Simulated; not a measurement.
# CHGeSi (quartet): one geometry, many settings

What do other methods and options give for CHGeSi (quartet) at this geometry, and how long do they take?

The runs use an electronic-structure code, Gaussian basis; the settings change from run to run.

25 further runs of the same task are left out: 11 that didn't finish, 14 set aside as unsound or not needed.

### 1 The geometry

The geometry is a PBE0/def2-TZVP stationary point (not a proven minimum). No spin-orbit coupling is included. The filled d shell of Ge may be among the frozen orbitals whatever the setting's name suggests; the logs give the count.

4 atoms, charge 0, spin multiplicity 4.

Atoms are counted from 1 here; the program's logs count them from 0.

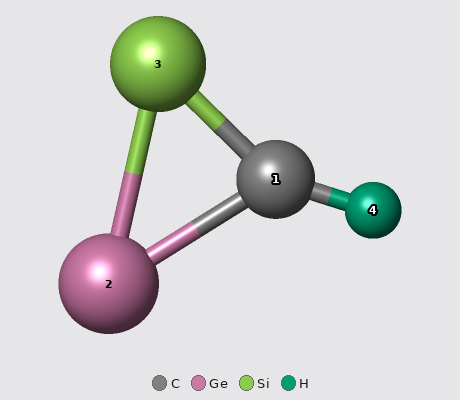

The geometry (carbon grey, germanium pink, silicon green, hydrogen teal); atoms are numbered from 1 in the order of the file.

### 2 NEVPT2(7,6)/6-31G

in.yaml reads:

```yaml
crystal:
  periodic: [false, false, false]
  atoms:
    - {symbol: C, position_ang: [0.000000, -1.167235, -0.918730]}
    - {symbol: Ge, position_ang: [0.000000, 0.051595, 0.777104]}
    - {symbol: Si, position_ang: [0.000000, 0.446300, -1.580923]}
    - {symbol: H, position_ang: [0.000000, -2.245258, -1.005219]}
basis:
  gaussian: {orbitals: 6-31G}
magnetization: {spin_polarized: false, initial_magnetization: 3}
correlation: {method: sc_nevpt2, electrons: valence, active_space: {window: {electrons: 7, orbitals: 6}}}
```

On the command line:

```
$ dft run in.yaml --threads 1 --pin off --events-out ev --progress --plain --max-ram 2393MiB
```

Log:

```text
Functional definition: HF
  name "HF"
  cite "Fock, Z. Phys. 61, 126 (1930) doi:10.1007/BF01340294"
  parent pbe
  exchange = exact_x
  correlation = 0
549 factors; integrals over basis functions are off by at most 3.1e-4 eV
mean field evaluation 1: about -65364.6220 eV, gradient 1.8e1 eV
mean field evaluation 2: about -65364.7198 eV, gradient 1.8e1 eV
mean field evaluation 4: about -65366.4525 eV, gradient 2.5e0 eV
mean field evaluation 8: about -65366.6503 eV, gradient 7.4e-1 eV
mean field evaluation 16: about -65366.6793 eV, gradient 2.8e-4 eV
mean field evaluation 32: about -65366.4133 eV, gradient 1.5e-6 eV
mean field evaluation 64: about -65366.4110 eV, gradient 4.3e-1 eV
mean field evaluation 96: about -65366.5437 eV, gradient 7.2e-1 eV
mean field evaluation 128: about -65366.2624 eV, gradient 1.8e0 eV
mean field evaluation 160: about -65366.5273 eV, gradient 4.0e-1 eV
mean field evaluation 192: about -65366.0004 eV, gradient 2.8e-1 eV
mean field evaluation 224: about -65366.6791 eV, gradient 5.2e-2 eV
mean field -65366.67932159 eV, -2402.1811579418 hartree, gradient 2.7e-6 eV, S^2 3.750000; 13 other end points of the search recorded, 0 dependent functions left out
reference -65366.67932159 eV, -2402.1811579418 hartree; 28, 25 occupied and 25, 28 virtual orbitals, 549 factors
state -65367.65805319 eV, -2402.2171256648 hartree
state -65367.65805319 eV, -2402.2171256648 hartree; corrected -65375.87868737 eV, -2402.5192283986 hartree
Total energy: -65375.87868737 eV, -2402.5192283986 hartree
```

Wall time 8.5 s (1 thread of Intel Xeon Platinum 8488C, shared host).

From the report: 45 determinants; active occupations 1.98, 1.89, 1.02, 1.00, 0.99, 0.12.

### 3 BCCD(T) on UHF/def2-SVP

in.yaml reads:

```yaml
crystal:
  periodic: [false, false, false]
  atoms:
    - {symbol: C, position_ang: [0.000000, -1.167235, -0.918730]}
    - {symbol: Ge, position_ang: [0.000000, 0.051595, 0.777104]}
    - {symbol: Si, position_ang: [0.000000, 0.446300, -1.580923]}
    - {symbol: H, position_ang: [0.000000, -2.245258, -1.005219]}
basis:
  gaussian: {orbitals: def2-SVP}
magnetization: {spin_polarized: true, initial_magnetization: 3}
hamiltonian: {pseudopotentials: {relativity: scalar}}
correlation: {method: bccd_t, electrons: outside_noble_gas}
scf: {lower_state_search: off}
output: {forces: true}
```

Launched as before.

Log:

```text
Functional definition: HF
  name "HF"
  cite "Fock, Z. Phys. 61, 126 (1930) doi:10.1007/BF01340294"
  parent pbe
  exchange = exact_x
  correlation = 0
these checks for a lower state are left out or cut short: starts, cluster_reference, orbital_swaps, neighbouring_geometries, increment
678 factors; integrals over basis functions are off by at most 6.4e-4 eV
mean field evaluation 1: about -65845.7892 eV, gradient 1.8e1 eV
mean field evaluation 2: about -65845.8026 eV, gradient 1.8e1 eV
mean field evaluation 4: about -65848.2985 eV, gradient 2.8e0 eV
mean field evaluation 8: about -65848.7616 eV, gradient 4.1e-1 eV
mean field evaluation 16: about -65848.7803 eV, gradient 1.6e-6 eV
mean field -65848.78032127 eV, -2419.8980429004 hartree, gradient 1.6e-6 eV, S^2 4.020544; 0 other end points of the search recorded, 0 dependent functions left out
20 core orbitals not correlated: weight in the atoms' cores, before any rotation towards them, 0.999 or more for the frozen orbitals, at most 0.001 for the correlated occupied ones
reference -65848.78032127 eV, -2419.8980429004 hartree; 8, 5 occupied and 41, 44 virtual orbitals, 678 factors
second order -6.69000737 eV of doubles, -0.00000000 eV of singles
cycle   1  -7.29585523 eV  change   -6.1e-1 eV  update   1.1e-1
cycle   2  -7.69039626 eV  change   -3.9e-1 eV  update   5.4e-2
cycle   3  -7.80203878 eV  change   -1.1e-1 eV  update   4.1e-2
cycle   4  -7.82021741 eV  change   -1.8e-2 eV  update   2.8e-2
cycle   5  -7.80964711 eV  change    1.1e-2 eV  update   1.8e-2
cycle   6  -7.80499547 eV  change    4.7e-3 eV  update   1.1e-2
cycle   7  -7.80194897 eV  change    3.0e-3 eV  update   6.8e-3
cycle   8  -7.80496132 eV  change   -3.0e-3 eV  update   4.5e-3
cycle   9  -7.80314178 eV  change    1.8e-3 eV  update   2.6e-3
cycle  10  -7.80488099 eV  change   -1.7e-3 eV  update   1.3e-3
cycle  11  -7.80303508 eV  change    1.8e-3 eV  update   7.4e-4
cycle  12  -7.80357444 eV  change   -5.4e-4 eV  update   4.4e-4
cycle  13  -7.80360081 eV  change   -2.6e-5 eV  update   2.6e-4
cycle  14  -7.80335549 eV  change    2.5e-4 eV  update   1.5e-4
cycle  15  -7.80328990 eV  change    6.6e-5 eV  update   8.4e-5
cycle  16  -7.80331877 eV  change   -2.9e-5 eV  update   3.8e-5
cycle  17  -7.80333927 eV  change   -2.1e-5 eV  update   1.6e-5
cycle  18  -7.80333959 eV  change   -3.2e-7 eV  update   6.7e-6
cycle  19  -7.80333955 eV  change    4.6e-8 eV  update   3.9e-6
cycle  20  -7.80333926 eV  change    2.9e-7 eV  update   2.0e-6
cycle  21  -7.80334025 eV  change   -9.9e-7 eV  update   9.6e-7
cycle  22  -7.80334089 eV  change   -6.4e-7 eV  update   5.6e-7
cycle  23  -7.80334082 eV  change    7.0e-8 eV  update   3.4e-7
cycle  24  -7.80334063 eV  change    1.8e-7 eV  update   1.9e-7
perturbative correction -0.48163066 eV, -0.0176996004 hartree
the calculation of the forces begins
Total energy: -65857.06529257 eV, -2420.2025099799 hartree
Relativity: scalar
Atom 0 at     0.000000    -1.167235    -0.918730 Å, force    -0.000000     0.182169     0.032288 eV/Å
Atom 1 at     0.000000     0.051595     0.777104 Å, force     0.000000    -0.051236     0.689390 eV/Å
Atom 2 at     0.000000     0.446300    -1.580923 Å, force    -0.000000     0.336789    -0.701337 eV/Å
Atom 3 at     0.000000    -2.245258    -1.005219 Å, force     0.000000    -0.467722    -0.020341 eV/Å
Dipole moment:     0.000000    -0.071523    -0.074311 e Å
Checks for a lower state left out: starts, cluster_reference, orbital_swaps, neighbouring_geometries, increment
```

Wall time 13 s (1 thread of Intel Xeon Platinum 8488C, shared host); peak memory 0.37 GiB.

From the report: ⟨S²⟩ of the determinant 4.021 (pure quartet: 3.75); correlation -8.2850 eV; largest double amplitude 0.09.

### 4 BCCD(T) on UHF/cc-pVDZ

in.yaml, as its differences from that of step 3:

```diff
@@ -8,7 +8,4 @@
 basis:
-  gaussian: {orbitals: def2-SVP}
+  gaussian: {orbitals: cc-pVDZ}
 magnetization: {spin_polarized: true, initial_magnetization: 3}
-hamiltonian: {pseudopotentials: {relativity: scalar}}
 correlation: {method: bccd_t, electrons: outside_noble_gas}
-scf: {lower_state_search: off}
-output: {forces: true}
```

Same command.

Log:

```text
Functional definition: HF
  name "HF"
  cite "Fock, Z. Phys. 61, 126 (1930) doi:10.1007/BF01340294"
  parent pbe
  exchange = exact_x
  correlation = 0
691 factors; integrals over basis functions are off by at most 6.2e-4 eV
mean field evaluation 1: about -65374.0652 eV, gradient 1.8e1 eV
mean field evaluation 2: about -65374.0720 eV, gradient 1.8e1 eV
mean field evaluation 4: about -65376.5751 eV, gradient 2.8e0 eV
mean field evaluation 8: about -65377.0389 eV, gradient 3.5e-1 eV
mean field evaluation 16: about -65374.0625 eV, gradient 1.8e1 eV
mean field evaluation 32: about -65376.7625 eV, gradient 2.8e-6 eV
mean field evaluation 64: about -65376.8038 eV, gradient 1.2e0 eV
mean field evaluation 96: about -65376.7009 eV, gradient 1.2e0 eV
mean field evaluation 128: about -65376.7625 eV, gradient 2.1e-4 eV
mean field evaluation 160: about -65376.7625 eV, gradient 7.1e-3 eV
mean field evaluation 192: about -65375.8181 eV, gradient 6.2e-4 eV
mean field evaluation 224: about -65376.1274 eV, gradient 1.8e0 eV
mean field evaluation 256: about -65376.2363 eV, gradient 6.1e-1 eV
mean field evaluation 288: about -65375.6361 eV, gradient 8.8e-1 eV
mean field evaluation 320: about -65374.4798 eV, gradient 1.7e0 eV
mean field evaluation 352: about -65373.5430 eV, gradient 8.2e0 eV
mean field evaluation 384: about -65374.8897 eV, gradient 1.2e-3 eV
mean field evaluation 416: about -65374.1706 eV, gradient 9.8e-1 eV
mean field evaluation 448: about -65373.8905 eV, gradient 1.1e-2 eV
mean field evaluation 480: about -65376.7623 eV, gradient 3.1e-2 eV
mean field evaluation 512: about -65375.7478 eV, gradient 1.0e0 eV
mean field evaluation 544: about -65376.6745 eV, gradient 7.4e-1 eV
mean field evaluation 576: about -65376.7998 eV, gradient 8.6e-1 eV
mean field evaluation 608: about -65374.6923 eV, gradient 3.7e-1 eV
mean field evaluation 640: about -65373.8810 eV, gradient 4.6e-1 eV
mean field evaluation 672: about -65374.5453 eV, gradient 7.8e-1 eV
mean field evaluation 704: about -65374.2244 eV, gradient 5.1e-4 eV
mean field -65377.05284628 eV, -2402.5623779426 hartree, gradient 4.5e-6 eV, S^2 4.015448; 22 other end points of the search recorded, 0 dependent functions left out
determinant -65377.05284628 eV, -2402.5623779426 hartree, with singles and doubles -65384.93114812 eV, -2402.8519001954 hartree
determinant -65376.76246294 eV, -2402.5517065517 hartree, with singles and doubles -65384.26437841 eV, -2402.8273968604 hartree
determinant -65375.81814112 eV, -2402.5170033649 hartree, with singles and doubles -65383.83729575 eV, -2402.8117018621 hartree
determinant -65375.77116944 eV, -2402.5152771876 hartree, with singles and doubles -65383.45839158 eV, -2402.7977773907 hartree
determinant -65375.53538476 eV, -2402.5066122605 hartree, with singles and doubles -65383.01721804 eV, -2402.7815645623 hartree
determinant -65374.88973443 eV, -2402.4828850487 hartree, with singles and doubles -65382.05805583 eV, -2402.7463160009 hartree
determinant -65374.66490638 eV, -2402.4746227699 hartree, with singles and doubles -65382.09190381 eV, -2402.7475598913 hartree
determinant -65374.60210181 eV, -2402.4723147446 hartree, with singles and doubles -65382.53654643 eV, -2402.7639002061 hartree
determinant -65374.22436334 eV, -2402.4584331119 hartree, with singles and doubles -65381.18928551 eV, -2402.7143892808 hartree
determinant -65374.05374991 eV, -2402.4521631841 hartree, with singles and doubles -65381.62635119 eV, -2402.7304511482 hartree
determinant -65373.89064803 eV, -2402.4461693006 hartree, with singles and doubles -65381.78435825 eV, -2402.7362578005 hartree
determinant -65373.88445957 eV, -2402.4459418786 hartree, with singles and doubles -65381.68788060 eV, -2402.7327123122 hartree
20 core orbitals not correlated: weight in the atoms' cores, before any rotation towards them, 0.999 or more for the frozen orbitals, at most 0.000 for the correlated occupied ones
reference -65377.05284628 eV, -2402.5623779426 hartree; 8, 5 occupied and 36, 39 virtual orbitals, 691 factors
second order -6.74982047 eV of doubles, -0.00000000 eV of singles
cycle   1  -7.84990482 eV  change    2.8e-2 eV  update   2.9e-2
cycle   2  -7.87393326 eV  change   -2.4e-2 eV  update   1.4e-2
cycle   3  -7.86471594 eV  change    9.2e-3 eV  update   1.1e-2
cycle   4  -7.86214441 eV  change    2.6e-3 eV  update   8.2e-3
cycle   5  -7.86589326 eV  change   -3.7e-3 eV  update   5.1e-3
cycle   6  -7.86332422 eV  change    2.6e-3 eV  update   3.1e-3
cycle   7  -7.86369812 eV  change   -3.7e-4 eV  update   1.9e-3
cycle   8  -7.86367695 eV  change    2.1e-5 eV  update   9.7e-4
cycle   9  -7.86336487 eV  change    3.1e-4 eV  update   5.1e-4
cycle  10  -7.86325250 eV  change    1.1e-4 eV  update   2.6e-4
cycle  11  -7.86330592 eV  change   -5.3e-5 eV  update   1.4e-4
cycle  12  -7.86328721 eV  change    1.9e-5 eV  update   8.4e-5
cycle  13  -7.86330262 eV  change   -1.5e-5 eV  update   4.3e-5
cycle  14  -7.86329250 eV  change    1.0e-5 eV  update   2.4e-5
cycle  15  -7.86330055 eV  change   -8.1e-6 eV  update   1.4e-5
perturbative correction -0.47822509 eV, -0.0175744480 hartree
Total energy: -65385.39437192 eV, -2402.8689233559 hartree
```

Wall time 44 s (1 thread of Intel Xeon Platinum 8488C, shared host).

From the report: ⟨S²⟩ of the determinant 4.015 (pure quartet: 3.75); correlation -8.3415 eV; largest double amplitude 0.08.

### 5 CCSD on ROHF/cc-pVDZ

in.yaml, as its differences from that of step 4:

```diff
@@ -8,4 +8,4 @@
 basis:
-  gaussian: {orbitals: cc-pVDZ}
-magnetization: {spin_polarized: true, initial_magnetization: 3}
-correlation: {method: bccd_t, electrons: outside_noble_gas}
+  gaussian: {orbitals: cc-pVDZ, fitting: {mean_field: def2-universal-jkfit}}
+magnetization: {spin_polarized: false, initial_magnetization: 3}
+correlation: {method: ccsd, electrons: valence, diis_vectors: 2}
```

Same command.

Log:

```text
Functional definition: HF
  name "HF"
  cite "Fock, Z. Phys. 61, 126 (1930) doi:10.1007/BF01340294"
  parent pbe
  exchange = exact_x
  correlation = 0
487 factors; integrals over basis functions are off by at most 2.4e-1 eV
mean field evaluation 1: about -65374.1335 eV, gradient 2.2e1 eV
mean field evaluation 2: about -65374.1145 eV, gradient 2.3e1 eV
mean field evaluation 4: about -65376.5856 eV, gradient 1.4e0 eV
mean field evaluation 8: about -65376.6721 eV, gradient 3.5e-2 eV
mean field evaluation 16: about -65376.6605 eV, gradient 4.1e-1 eV
mean field evaluation 32: about -65376.4570 eV, gradient 1.1e-1 eV
mean field evaluation 64: about -65376.6264 eV, gradient 1.1e0 eV
mean field evaluation 96: about -65376.4571 eV, gradient 5.3e-2 eV
mean field evaluation 128: about -65376.4569 eV, gradient 6.1e-2 eV
mean field evaluation 160: about -65375.4285 eV, gradient 6.0e0 eV
mean field evaluation 192: about -65375.2133 eV, gradient 3.0e-1 eV
mean field evaluation 224: about -65374.2235 eV, gradient 9.1e-2 eV
mean field evaluation 256: about -65373.8690 eV, gradient 1.7e-2 eV
mean field evaluation 288: about -65373.4430 eV, gradient 7.1e-4 eV
mean field evaluation 320: about -65375.5694 eV, gradient 1.2e0 eV
mean field evaluation 352: about -65374.3336 eV, gradient 3.6e-2 eV
mean field evaluation 384: about -65374.2257 eV, gradient 6.5e-2 eV
mean field evaluation 416: about -65372.0210 eV, gradient 2.1e1 eV
mean field evaluation 448: about -65373.4380 eV, gradient 4.4e-1 eV
mean field evaluation 480: about -65372.0036 eV, gradient 7.7e0 eV
mean field evaluation 512: about -65375.2201 eV, gradient 3.3e-1 eV
mean field -65376.67209143 eV, -2402.5483854600 hartree, gradient 2.4e-6 eV, S^2 3.750000; 20 other end points of the search recorded, 0 dependent functions left out
mean field evaluation 544: about -65377.0365 eV, gradient 3.5e-1 eV
mean field evaluation 576: about -65375.8117 eV, gradient 1.6e-1 eV
mean field evaluation 608: about -65376.7955 eV, gradient 1.0e0 eV
determinant -65376.67209143 eV, -2402.5483854600 hartree, with singles and doubles -65385.40908202 eV, -2402.8694639421 hartree
determinant -65376.45719596 eV, -2402.5404881973 hartree, with singles and doubles -65384.73837757 eV, -2402.8448160082 hartree
determinant -65375.48296849 eV, -2402.5046859982 hartree, with singles and doubles -65383.92422815 eV, -2402.8148965689 hartree
determinant -65375.17335213 eV, -2402.4933078067 hartree, with singles and doubles -65384.20303710 eV, -2402.8251426087 hartree
determinant -65374.33364396 eV, -2402.4624491006 hartree, with singles and doubles -65382.58202152 eV, -2402.7655713851 hartree
determinant -65374.22632057 eV, -2402.4585050387 hartree, with singles and doubles -65383.02517666 eV, -2402.7818570359 hartree
determinant -65374.01019324 eV, -2402.4505625060 hartree, with singles and doubles -65382.99729540 eV, -2402.7808324187 hartree
determinant -65373.86897863 eV, -2402.4453729646 hartree, with singles and doubles -65382.08545659 eV, -2402.7473229605 hartree
determinant -65373.44298079 eV, -2402.4297178330 hartree, with singles and doubles -65382.23238357 eV, -2402.7527224275 hartree
15 core orbitals not correlated: weight in the atoms' cores, before any rotation towards them, 1.000 or more for the frozen orbitals, at most 0.000 for the correlated occupied ones
reference -65376.67209143 eV, -2402.5483854600 hartree; 13, 10 occupied and 36, 39 virtual orbitals, 487 factors
second order -7.87804273 eV of doubles, -0.11268032 eV of singles
cycle   1  -8.73652975 eV  change    4.6e-4 eV  update   3.3e-3
cycle   2  -8.73836419 eV  change   -1.8e-3 eV  update   2.7e-3
cycle   3  -8.73705820 eV  change    1.3e-3 eV  update   1.2e-3
cycle   4  -8.73800251 eV  change   -9.4e-4 eV  update   6.6e-4
cycle   5  -8.73848435 eV  change   -4.8e-4 eV  update   3.3e-4
cycle   6  -8.73910550 eV  change   -6.2e-4 eV  update   1.8e-4
cycle   7  -8.73915327 eV  change   -4.8e-5 eV  update   9.6e-5
cycle   8  -8.73919329 eV  change   -4.0e-5 eV  update   6.8e-5
cycle   9  -8.73920309 eV  change   -9.8e-6 eV  update   4.2e-5
cycle  10  -8.73917658 eV  change    2.7e-5 eV  update   2.2e-5
cycle  11  -8.73914343 eV  change    3.3e-5 eV  update   1.7e-5
cycle  12  -8.73913452 eV  change    8.9e-6 eV  update   7.7e-6
Total energy: -65385.41122594 eV, -2402.8695427299 hartree
```

Run time: 42 s. Hardware: 1 thread of Intel Xeon Platinum 8488C, shared host.

From the report: correlation -8.7391 eV; T1 0.027; largest double amplitude 0.09.

### 6 The runs in one table

Where basis and cores are those of an earlier RCCSDT(Q)/cc-pVDZ run (-65385.4658 eV), and the state is the same kind, the miss against it is given.

| level | correlated | functions | energy (eV) | from RCCSDT(Q) (meV) | time |
| --- | --- | --- | --- | --- | --- |
| NEVPT2(7,6)/6-31G | valence | 53 | -65375.8787 |  | 8.5 s |
| BCCD(T) on UHF/def2-SVP (relativity set) | outside noble gas | 69 | -65857.0653 |  | 13 s |
| BCCD(T) on UHF/cc-pVDZ | outside noble gas | 64 | -65385.3944 | 71.4 | 44 s |
| CCSD on ROHF/cc-pVDZ | valence | 64 | -65385.4112 |  | 42 s |

### 7 Summary of results

```
quantity                         value
    runs                             4
quickest      NEVPT2(7,6)/6-31G, 8.5 s
 slowest  BCCD(T) on UHF/cc-pVDZ, 44 s
```

What this shows: Total energies in different bases, with other cores or another treatment of relativity can't be set against each other. BCCD(T) on UHF/cc-pVDZ took 5 times as long as NEVPT2(7,6)/6-31G; the jobs differ in more than the method.
